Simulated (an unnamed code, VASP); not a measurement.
# Cross-check of AgBr between VASP and the unnamed code

Wanted: the spread between two codes on one cell, functional and k mesh.

Method: plane waves, with VASP 6.6.1 beside it; band structure at HSE06 and band structure at PBE0, in the unnamed code.

The database entry behind the starting cell differs from later determinations by our own check (about 0.6 % short of the room-temperature cell), so it need not match the best structure at ambient conditions.

### Step 1. Set-up

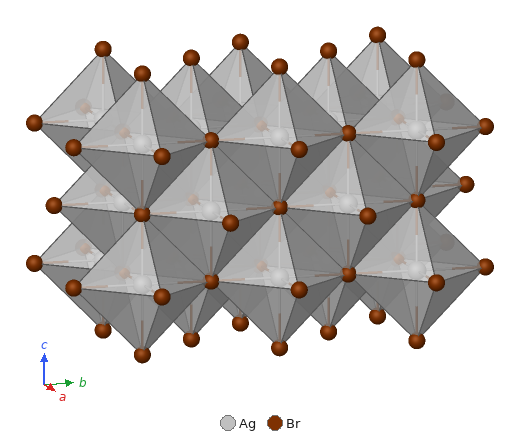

Start, viewed slightly off an axis; silver light grey, bromine brown. 1×2×1 cells are drawn. This picture shows the conventional cell, with its axes. Some periodic images of atoms are drawn too.

### Step 2. VASP: band structure, HSE06

Levels along a path test the potential and the projectors away from the mesh points.

Lines of VASP's logs that name or quote its potential files are left out.

INCAR reads:

```
SYSTEM = AgBr
PREC = Accurate
ENCUT = 350
EDIFF = 1E-06
NELM = 100
ISMEAR = 0
SIGMA = 0.03
LREAL = .FALSE.
ALGO = Normal
LHFCALC = .TRUE.
AEXX = 0.25
GGA = PE
HFSCREEN = 0.2
LASPH = .TRUE.
NBANDS = 15
PRECFOCK = Fast
LORBIT = 11
LWAVE = .FALSE.
LCHARG = .FALSE.
KPAR = 4
```

POSCAR reads:

```
AgBr
1.0
    0.0000000000      2.8701500000      2.8701500000
    2.8701500000      0.0000000000      2.8701500000
    2.8701500000      2.8701500000      0.0000000000
Ag Br
1 1
Direct
    0.0000000000      0.0000000000      0.0000000000
    0.5000000000      0.5000000000      0.5000000000
```

KPOINTS reads:

```
Automatic mesh
0
Gamma
4 4 4
0 0 0
```

KPOINTS_OPT reads:

```
Line mode
10
Line-mode
Reciprocal
  0.00000000   0.00000000   0.00000000 GAMMA
  0.50000000   0.00000000   0.50000000 X

  0.50000000   0.00000000   0.50000000 X
  0.50000000   0.25000000   0.75000000 W

  0.50000000   0.25000000   0.75000000 W
  0.37500000   0.37500000   0.75000000 K

  0.37500000   0.37500000   0.75000000 K
  0.00000000   0.00000000   0.00000000 GAMMA

  0.00000000   0.00000000   0.00000000 GAMMA
  0.50000000   0.50000000   0.50000000 L

  0.50000000   0.50000000   0.50000000 L
  0.62500000   0.25000000   0.62500000 U

  0.62500000   0.25000000   0.62500000 U
  0.50000000   0.25000000   0.75000000 W

  0.50000000   0.25000000   0.75000000 W
  0.50000000   0.50000000   0.50000000 L

  0.50000000   0.50000000   0.50000000 L
  0.37500000   0.37500000   0.75000000 K

  0.62500000   0.25000000   0.62500000 U
  0.50000000   0.00000000   0.50000000 X
```

PAW data sets: Ag and Br (PBE family, release 64).

The run is started by

```bash
$ mpirun -np 4 vasp_std
```

Numbers of over 12 decimals in the logs are rounded to 6 here.

What it wrote:

```text
[banner, memory and clock lines left out]
running    4 mpi-ranks, on    1 nodes
 distrk:  each k-point on    1 cores,    4 groups
 distr:  one band on    1 cores,    1 groups

 POSCAR found type information on POSCAR AgBr
 POSCAR found :  2 types and       2 ions
 LDA part: xc-table for (Slater+PW92), standard interpolation
 found WAVECAR, reading the header
 POSCAR, INCAR and KPOINTS ok, starting setup
 FFT: planning ... GRIDC
 FFT: planning ... GRID_SOFT
 FFT: planning ... GRID
 reading WAVECAR
 the WAVECAR file was read successfully
 initial charge from wavefunction
 entering main loop
       N       E                     dE             d eps       ncg     rms          rms(c)
DAV:   1    -0.612236167061E+01   -0.61224E+01   -0.12084E+00   240   0.122E+01    0.282E+00
DAV:   2    -0.609190319321E+01    0.30458E-01   -0.14327E-01   247   0.504E+00    0.145E+00
DAV:   3    -0.608623772209E+01    0.56655E-02   -0.30978E-02   268   0.203E+00    0.860E-01
DAV:   4    -0.608604182294E+01    0.19590E-03   -0.20525E-03   240   0.379E-01    0.512E-01
DAV:   5    -0.608593100619E+01    0.11082E-03   -0.21421E-04   247   0.141E-01    0.301E-01
DAV:   6    -0.608591278999E+01    0.18216E-04   -0.63315E-05   268   0.617E-02    0.184E-01
DAV:   7    -0.608590584380E+01    0.69462E-05   -0.53389E-06   261   0.201E-02    0.110E-01
DAV:   8    -0.608590375379E+01    0.20900E-05   -0.22868E-06   268   0.138E-02    0.650E-02
DAV:   9    -0.608590358605E+01    0.16774E-06   -0.98769E-07   190   0.897E-03
   1 F= -.60859036E+01 E0= -.60859036E+01  d E =-.445408E-12
 Start KPOINTS_OPT (optional k-point list driver)
k-point batch [1-8\100]
       N       E                     dE             ncg
DAV:   1     0.583360690581E+03   -0.99318E+03      256
DAV:   2    -0.206675826416E+03   -0.79004E+03      261
DAV:   3    -0.242191050533E+03   -0.35515E+02      317
DAV:   4    -0.242576665652E+03   -0.38562E+00      317
DAV:   5    -0.242578514587E+03   -0.18489E-02      303
DAV:   6    -0.242578529595E+03   -0.15008E-04      289
DAV:   7    -0.242578529777E+03   -0.18166E-06      218
[...]
k-point batch [97-100\100]
       N       E                     dE             ncg
DAV:   1     0.235949425357E+04   -0.18028E+04      128
DAV:   2     0.196104528078E+04   -0.39845E+03      134
DAV:   3     0.194417894993E+04   -0.16866E+02      148
DAV:   4     0.194400388817E+04   -0.17506E+00      148
DAV:   5     0.194400273767E+04   -0.11505E-02      162
DAV:   6     0.194400272867E+04   -0.89931E-05      148
DAV:   7     0.194400272857E+04   -0.10669E-06      109
```

Parts of OUTCAR (step 2):

```text
ion  position               nearest neighbor table
   1  0.000  0.000  0.000-   2 2.87   2 2.87   2 2.87   2 2.87   2 2.87   2 2.87
   2  0.500  0.500  0.500-   1 2.87   1 2.87   1 2.87   1 2.87   1 2.87   1 2.87

  LATTYP: Found a face centered cubic cell.
 ALAT       =     5.7403000000

 Subroutine GETGRP returns: Found 48 space group operations
 (whereof 48 operations were pure point group operations)

The static configuration has the point symmetry O_h .

 Found      8 irreducible k-points:

   k-points           NKPTS =      8   k-points in BZ     NKDIM =     64   number of bands    NBANDS=     15

   dimension x,y,z NGX =    28 NGY =   28 NGZ =   28
   dimension x,y,z NGXF=    56 NGYF=   56 NGZF=   56

   ENCUT  =  350.0 eV  25.72 Ry    5.07 a.u.   6.19  6.19  6.19*2*pi/ulx,y,z

   NELECT =      18.0000    total number of electrons

 k-points in reciprocal lattice and weights: Automatic mesh
   0.00000000  0.00000000  0.00000000       0.016
   0.25000000  0.00000000  0.00000000       0.125
   0.50000000  0.00000000  0.00000000       0.062
   0.25000000  0.25000000  0.00000000       0.094
   0.50000000  0.25000000  0.00000000       0.375
  -0.25000000  0.25000000  0.00000000       0.188
   0.50000000  0.50000000  0.00000000       0.047
  -0.25000000  0.50000000  0.25000000       0.094

  exchange ACFDT corr.  =         0.00000000  see jH, gK, PRB 81, 115126

 average (electrostatic) potential at core
       1 -67.3998       2 -58.2732

 E-fermi :   2.8428

 k-point     1 :       0.0000    0.0000    0.0000
  band No.  band energies     occupation
    ...
      5      -0.6243      2.00000
      6      -0.6243      2.00000
      7       0.8574      2.00000
      8       0.8574      2.00000
      9       0.8574      2.00000
     10       4.7256      0.00000
     11      14.0261      0.00000
     12      14.0261      0.00000
     13      14.0261      0.00000
     14      15.1661      0.00000
    ...

 k-point     2 :       0.2500    0.0000    0.0000
  band No.  band energies     occupation
    ...
      5      -0.4778      2.00000
      6      -0.4777      2.00000
      7       0.0982      2.00000
      8       1.9232      2.00000
      9       1.9232      2.00000
     10       6.9325      0.00000
     11      11.3276      0.00000
     12      12.4237      0.00000
     13      12.4237      0.00000
     14      15.4436      0.00000
    ...

 k-point     3 :       0.5000    0.0000    0.0000
  band No.  band energies     occupation
    ...
      5      -0.3225      2.00000
      6      -0.3225      2.00000
      7       0.1679      2.00000
      8       2.7012      2.00000
      9       2.7012      2.00000
     10       7.6792      0.00000
     11      10.9018      0.00000
     12      10.9018      0.00000
     13      11.1180      0.00000
     14      16.4377      0.00000
    ...

  energy-cutoff  :      350.00
  volume of cell :       47.29
      direct lattice vectors                 reciprocal lattice vectors
     0.000000000  2.870150000  2.870150000    -0.174206923  0.174206923  0.174206923
     2.870150000  0.000000000  2.870150000     0.174206923 -0.174206923  0.174206923
     2.870150000  2.870150000  0.000000000     0.174206923  0.174206923 -0.174206923

 POSITION                                       TOTAL-FORCE (eV/Angst)
 -----------------------------------------------------------------------------------
      0.00000      0.00000      0.00000         0.000000     -0.000000      0.000000
      2.87015      2.87015      2.87015        -0.000000      0.000000     -0.000000
 -----------------------------------------------------------------------------------
    total drift:                               -0.000000     -0.000000     -0.000000

  FREE ENERGIE OF THE ION-ELECTRON SYSTEM (eV)
  ---------------------------------------------------
  free  energy   TOTEN  =        -6.0859035861 eV

  energy  without entropy=       -6.0859035861  energy(sigma->0) =       -6.08590359

 total charge
# of ion       s       p       d       tot
------------------------------------------
    1        0.201   0.143   9.419   9.764
    2        1.606   3.261   0.022   4.889
--------------------------------------------------
tot          1.807   3.404   9.441  14.652

[... 3 further parts left out ...]
```

### Step 3. The unnamed code: band structure, HSE06

The unnamed code runs on its default PAW (the set named soft_2) files.

The same cell, functional, mesh and smearing now go to the unnamed code, which takes its cutoff from its data sets.

input.yaml reads:

```yaml
crystal:
  lattice:
    - [0.0, 2.87015, 2.87015]
    - [2.87015, 0.0, 2.87015]
    - [2.87015, 2.87015, 0.0]
  atoms:
    - { symbol: Ag, position: [0.0, 0.0, 0.0] }
    - { symbol: Br, position: [0.5, 0.5, 0.5] }
hamiltonian:
  xc: { exchange: pbe, correlation: pbe, exx: { coeff: 0.25, omega: 0.2 } }
  pseudopotentials: { kind: paw }
kpoints:
  mp_grid: { grid: [4, 4, 4] }
  band_path:
    path:
      - [0.0, 0.0, 0.0]
      - [0.5, 0.0, 0.5]
      - [0.5, 0.22222, 0.72222]
      - [0.40278, 0.34722, 0.75]
      - [0.125, 0.125, 0.25]
      - [0.27778, 0.27778, 0.27778]
      - [0.5, 0.5, 0.5]
      - [0.55556, 0.38889, 0.55556]
      - [0.58333, 0.25, 0.66667]
      - [0.5, 0.30556, 0.69444]
      - [0.48611, 0.48611, 0.52778]
      - [0.625, 0.25, 0.625]
      - [0.5, 0.0, 0.5]
    npoints: 1
scf:
  occupations: { method: gaussian, width: 0.03 }
  n_extra_bands: 7
output:
  forces: true
  stress: true
  eigenvalues: true
  write_density: true
  write_potential: true
  elf: true
  volumetric_format: npy
```

The run is started by

```bash
$ dft run input.yaml --threads 4 --pin off --max-ram 9216MiB --backend cpu --events-out ev --progress --plain --runs-dir out
```

What it wrote:

```text
Warning: output.stress: scf.convergence.dr2_threshold = 1e-7 eV (the SCF's general default) is looser than the 2e-10 eV advised for a printed stress (1e-10 eV for each atom of the cell: 2). What an SCF threshold leaves in a stress goes as its square root, and in the free energy as the threshold itself, and one threshold admits the most on a small cell: [figures from the program's tests cut] Set scf.convergence.dr2_threshold to 2e-10 eV or tighter. The threshold is an SCF's pass mark: one that does not reach it within its budget of iterations ends unconverged, or closes short of it on a stop that the run arms, and scf.convergence.dr2_threshold's page says what that costs each kind of run
Warning: output.stress: scf.exx.energy_threshold = 1e-6 eV is looser than the 2e-8 eV advised for a stress under a hybrid functional (1e-8 eV for each atom of the cell: 2). Every SCF of the exchange loop can meet its threshold on dr2 while the loop round them stops early: no threshold on dr2 bounds what that leaves in the stress. Set scf.exx.energy_threshold to 2e-8 eV or tighter. The threshold is the loop's pass mark: a loop that does not reach it within its budget of cycles ends unconverged, and scf.exx.energy_threshold's page has the law
scf.n_extra_bands = 7 over 13 filled bands (N_el = 26.0): the run solves 20 bands
Engine: dft, aarch64-unknown-linux-gnu
Pseudopotentials: kind: paw
Pseudopotential: Ag, paw, valence charge 19, recommended cutoff 420 eV (normal), Ag.paw
Pseudopotential: Br, paw, valence charge 7, recommended cutoff 420 eV (normal), Br.paw
Functional definition: unnamed
  parameter a_1 = 0.25
  parameter omega_1 = 0.2/angstrom
  exchange = pbe_x + (-a_1)*pbe_x_sr(omega_1) + a_1*exact_x_sr(omega_1)
  correlation = pbe_c
Crystal: 2 atoms, lattice volume = 47.287 Å³
Basis set: ecut = 420 eV, 941 PW (Γ), exchange–correlation on 60×60×60 points (8 copies of the dense FFT grid, shifted against one another)
Bands: 20, of which v1, the nominal top of the filled ones, is band 13 counted from 1 (12 counted from 0)
Symmetry: 48 space group operations
Space group: Fm-3m (ITA 225), of the structure as read, at distance tolerance 3.6e-5 Å
k-points: 8 of 64
Non-local potential: Ag, projectors of the file, l = 0: 3, l = 1: 2, l = 2: 2, l = 3: 1
Non-local potential: Br, projectors of the file, l = 0: 2, l = 1: 2, l = 2: 2
PAW form: soft (Blöchl's): semilocal exchange-correlation on the pseudo side does not see the compensation charge
PAW frozen core: Ag, regenerated for the run's functional, and the local potential with it (the file was generated under x = pbe(κ = 0.804, μ = 0.219515), c = pbe(β = 0.066725))
PAW frozen core: Br, regenerated for the run's functional, and the local potential with it (the file was generated under x = pbe(κ = 0.804, μ = 0.219515), c = pbe(β = 0.066725))
PAW one-centre angular grid: Ag, 590 points (default); XC on 96 Gauss nodes
PAW one-centre angular grid: Br, 110 points (default); XC on 64 Gauss nodes
Initial density: superposition of atomic densities (neutral atoms: chi_scale 0, normalization atom), corrected by the library's trained network
Initial wavefunctions: pseudopotential atomic-orbital guess
Functional: x = pbe(κ = 0.804, μ = 0.219515), c = pbe(β = 0.066725), warm-up for x = pbe(κ = 0.804, μ = 0.219515) + 0.25 (exact − pbe) at short range (hse, ω = 0.2 Å⁻¹), c = pbe(β = 0.066725)
SCF iter   1: F=—  HF=-10374.320929 eV  |F-HF|=—  |Δ(HF+E_count)|=         —  Δρ=1.45e-3  dr2=7.57e-4  ethr=1.77e-3  ⟨swp⟩=10.0  Hψ=758  notcnv=0
preconditioner: auto → none  [insulator: Δε(μ)=0.650 eV  Ē_g=13.310 eV  σ=0.030 eV  W_gap=1.00  n_scr=14 (ndim 8)  ℏωp=22.9 eV  f_vac=0.022  D(μ)=0.00/eV (n_scr^D=0)]
iter 2 solved again at ethr=2.39e-7 eV; its pass at ethr=2.91e-6 eV (dr2=6.21e-5 eV) is discarded
SCF iter   2: F=—  HF=-10374.320989 eV  |F-HF|=—  |Δ(HF+E_count)|=   6.01e-5  Δρ=4.13e-4  dr2=6.18e-5  ethr=2.39e-7  ⟨swp⟩=2.1  Hψ=707  notcnv=0  defer=1
SCF iter   3: F=-10374.320998 eV  HF=-10374.320994 eV  |F-HF|=3.75e-6  |Δ(HF+E_count)|=   5.41e-6  Δρ=1.93e-4  dr2=1.10e-5  ethr=2.38e-7  ⟨swp⟩=3.0  Hψ=314  notcnv=0
SCF 1 stopped early in 3 iterations: F = -10374.320998 eV  dr2 = 1.10e-5
  greatest PAW one-centre occupation: 1.000 electrons in one spin orbital (limit 2), on the Ag atom at site 0 (counted from 0), in its partial waves of l = 0
Initial density: handed on by an earlier stage of this run
Initial wavefunctions: those handed on with the density
Functional: x = pbe(κ = 0.804, μ = 0.219515) + 0.25 (exact − pbe) at short range (hse, ω = 0.2 Å⁻¹), c = pbe(β = 0.066725)
Exchange kernel: α = 0.2500, screened, ω = 0.2000 Å⁻¹, Wigner–Seitz truncation, v(0) = 1105.4051 eV·Å³, q-mesh 4×4×4, nearest image of the exchange supercell L = 16.24 Å, pair-density grid 15×15×15, without the augmentation charges, whose exchange is taken in its separable form by FFT convolution over the k-point mesh (sized by the pseudopotential files, 24×24×24 at the most), smooth part of the exact exchange by density-matrix convolution
Frozen-core exchange: fock
SCF iter   1: F=—  HF=-10379.721265 eV  |F-HF|=—  |Δ(HF+E_count)|=         —  Δρ=9.28e-3  dr2=4.11e-2  ethr=4.23e-7  ⟨swp⟩=6.4  Hψ=755  notcnv=0
preconditioner: auto → none  [insulator: Δε(μ)=2.049 eV  Ē_g=15.375 eV  σ=0.030 eV  W_gap=1.00  n_scr=14 (ndim 8)  ℏωp=22.9 eV  f_vac=0.022  D(μ)=0.00/eV (n_scr^D=0)]
SCF iter   2: F=—  HF=-10379.710796 eV  |F-HF|=—  |Δ(HF+E_count)|=   1.05e-2  Δρ=3.80e-3  dr2=4.85e-3  ethr=4.23e-7  ⟨swp⟩=5.0  Hψ=532  notcnv=0
SCF iter   3: F=—  HF=-10379.717551 eV  |F-HF|=—  |Δ(HF+E_count)|=   6.76e-3  Δρ=2.10e-3  dr2=1.61e-3  ethr=4.23e-7  ⟨swp⟩=4.4  Hψ=471  notcnv=0
SCF iter   4: F=—  HF=-10379.717203 eV  |F-HF|=—  |Δ(HF+E_count)|=   3.48e-4  Δρ=8.07e-4  dr2=1.91e-4  ethr=4.23e-7  ⟨swp⟩=3.0  Hψ=340  notcnv=0
SCF iter   5: F=—  HF=-10379.717413 eV  |F-HF|=—  |Δ(HF+E_count)|=   2.10e-4  Δρ=3.58e-4  dr2=5.50e-5  ethr=4.23e-7  ⟨swp⟩=3.1  Hψ=322  notcnv=0
SCF iter   6: F=-10379.717397 eV  HF=-10379.717397 eV  |F-HF|=1.39e-7  |Δ(HF+E_count)|=   1.55e-5  Δρ=2.52e-5  dr2=2.35e-6  ethr=2.03e-7  ⟨swp⟩=3.0  Hψ=314  notcnv=0
SCF 2 stopped early in 6 iterations: F = -10379.717397 eV  dr2 = 2.35e-6
  greatest PAW one-centre occupation: 1.001 electrons in one spin orbital (limit 2), on the Ag atom at site 0 (counted from 0), in its partial waves of l = 1
hybrid outer 1: dexx = +9.500e-3 eV, tail = 1.99e-5 eV
Exchange kernel: α = 0.2500, screened, ω = 0.2000 Å⁻¹, Wigner–Seitz truncation, v(0) = 1105.4051 eV·Å³, q-mesh 4×4×4, nearest image of the exchange supercell L = 16.24 Å, pair-density grid 15×15×15, without the augmentation charges, whose exchange is taken in its separable form by FFT convolution over the k-point mesh (sized by the pseudopotential files, 24×24×24 at the most), smooth part of the exact exchange by density-matrix convolution
Frozen-core exchange: fock
SCF iter   1: F=—  HF=-10379.717684 eV  |F-HF|=—  |Δ(HF+E_count)|=         —  Δρ=5.23e-5  dr2=3.17e-7  ethr=3.83e-7  ⟨swp⟩=4.8  Hψ=451  notcnv=0
preconditioner: auto → none  [insulator: Δε(μ)=2.053 eV  Ē_g=15.282 eV  σ=0.030 eV  W_gap=1.00  n_scr=14 (ndim 8)  ℏωp=22.9 eV  f_vac=0.026  D(μ)=0.00/eV (n_scr^D=0)]
SCF iter   2: F=—  HF=-10379.717684 eV  |F-HF|=—  |Δ(HF+E_count)|=   2.72e-9  Δρ=1.63e-5  dr2=4.75e-8  ethr=1.19e-9  ⟨swp⟩=3.4  Hψ=334  notcnv=0
SCF iter   3: F=-10379.717684 eV  HF=-10379.717684 eV  |F-HF|=7.89e-10  |Δ(HF+E_count)|=   1.54e-8  Δρ=3.17e-6  dr2=1.01e-8  ethr=1.50e-10  ⟨swp⟩=3.0  Hψ=296  notcnv=0
SCF 3 converged in 3 iterations: F = -10379.717684 eV  dr2 = 1.01e-8
  Residual-converged pass: ⟨swp⟩=3.0  Hψ=327  notcnv=0  max |occ|·‖R‖ = 2.4e-6 eV (tolerance 2.4e-6 eV)  dr2=1.01e-8  dr2_onsite=3.18e-10  max |Δocc| = 0.0e0
hybrid outer 2: dexx = +2.543e-7 eV, tail = 3.47e-8 eV, Δε = 1.45e-3 eV (about 5.86e-5 eV left of the loop's levels)
NSCF: frozen V_eff on 13 k-points
hybrid SCF converged: 2 outer / 9 inner (+3 warm-up), last move |dexx| = 2.54e-7 eV, tail = 3.47e-8 eV
Stability not checked: this state was not tested for a lower state beside it, because the functional holds exact exchange (a hybrid, or Hartree-Fock), whose exchange loop this test does not read (fock_operator; see scf.lower_state_search)
Free energy (F): -10379.717684 eV
Frozen-core exchange: fock
Harris-Foulkes:  -10379.717684 eV  (|F-HF|=7.89e-10)
Internal energy: -10379.717684 eV  (E = F + TS)
E sigma→0 (E₀):  -10379.717684 eV
Fermi energy:    8.319223 eV
--- Per-component energies (eV) ---
  E_band       = -419.108087
  E_kinetic    = 663.054507
  E_local      = -3331.983672  (includes V_loc(G=0)·N_el)
  E_nonlocal   = 155.225625
  E_hartree    = 1462.383501
  E_xc         = -353.995946
  E_vxc        = -266.865160  (∫ρ·V_xc dr)
  E_exx        = -93.984859  (= α·E_x^exact, valence–valence)
  E_paw        = -6158.156406  (= ΣΔE_a)
  E_vpaw       = -375.339892  (= ΣTr[D̂ρ^β])
  E_aug_tail   = 0.000321  (compensation charges beyond the density's cutoff)
  E_ewald      = -2721.318514
  E_core_change = -0.942241  (= ΣΔE_core)
  E_smearing   = -0.000000  (= −TS)
  E_closure    = 0.000000  (closes the sum)
  Σ components = -10379.717684   (vs F -10379.717684, Δ=0.00e0)
--- Forces (eV/Å), atoms counted from 1 ---
  atom   1  Ag    -0.00000000     0.00000000    -0.00000000
  atom   2  Br     0.00000000     0.00000000     0.00000000
  max |Σ_I F_I| component: 2.24e-30 eV/Å
--- Stress (GPa, compression-positive) ---
        2.236326       0.000000       0.000000
        0.000000       2.236326       0.000000
       -0.000000       0.000000       2.236326
  P = ⅓ Tr σ = 2.2363 GPa (22.363 kbar)
--- Band table (eV; the first three rows and the last of 8) ---
  k-point 0: bands = [... 9 lower, 3.9416, 5.4603, 5.4603, 5.4603, 9.3453, 18.6333, 18.6333, 18.6333, ... 3 higher]
  k-point 1: bands = [... 9 lower, 4.0870, 4.6783, 6.5161, 6.5161, 11.5472, 15.9254, 17.0260, 17.0260, ... 3 higher]
  k-point 2: bands = [... 9 lower, 4.2425, 4.7408, 7.2923, 7.2923, 12.2831, 15.5015, 15.5015, 15.7253, ... 3 higher]
  k-point 7: bands = [... 9 lower, 4.3506, 4.6365, 4.6365, 5.6627, 12.5631, 15.9715, 16.3544, 16.3544, ... 3 higher]
```

Elapsed: 14 s, on 4 threads of Arm Neoverse V2, shared host; peak memory 0.64 GiB.

(Part 1 of 2 ends here.)

[Lines on the potential files, build, host, timing and source positions are cut from VASP's logs without a mark.]

[Logs are printed without paths, hosts, clocks, repeated set-up lines and the standing remarks that a program may print on its own settings, such as how far it seeks lower states.]

[Hosts, paths, dates, database ids (printed as entryN), source tags and the programs' standing remarks are cut or masked in the printed files.]
